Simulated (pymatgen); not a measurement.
# X-ray and neutron powder patterns of Zn₂InCuS₄

Zn₂InCuS₄ (space group I4̄2m, No. 121), a = 5.509 Å and c = 11.027 Å (computed by DFT). Both patterns were computed from this one structure by kinematic theory, for Cu Kα radiation (1.5418 Å) and neutrons of 2.0775 Å (nuclear scattering alone). The axis d doesn’t depend on the wavelength, so lines of the same planes stand at the same place.

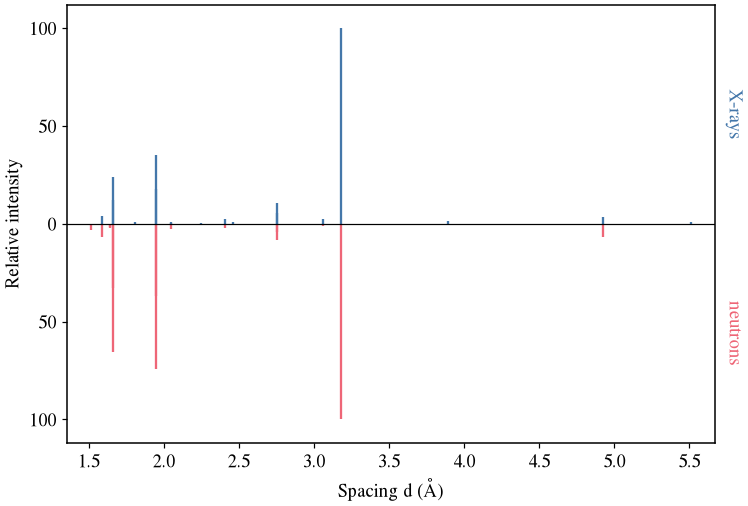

(112), at d = 3.182 Å, is the strongest line with both in the range shown. (312) goes from 24 % with X-rays to 65 % with neutrons. X-rays scatter from electrons, so In with 49 of them outweighs S with 16, and the atoms' scattering falls off towards small d. Neutrons scatter from nuclei, without such a fall-off, and with scattering lengths that have nothing to do with the number of electrons: 4.1 fm for In, 5.7 fm for Zn, 7.7 fm for Cu and 2.8 fm for S. The X-ray pattern was computed with B factors of 1.0 to 1.6 Å², the neutron pattern with the atoms at rest. Both patterns are scaled to their strongest line in the range shown; lines under about 0.5 % are missing. The structure is taken as given: this run doesn't tell whether it is the form that the compound takes at room conditions.

What the underlying runs cost (pymatgen, Zn2InCuS4), all on 1 thread of Arm Neoverse V1, shared host:

| run | wall time |
| --- | --- |
| X-ray powder pattern | 1.4 s |
| neutron powder pattern | 1.4 s |
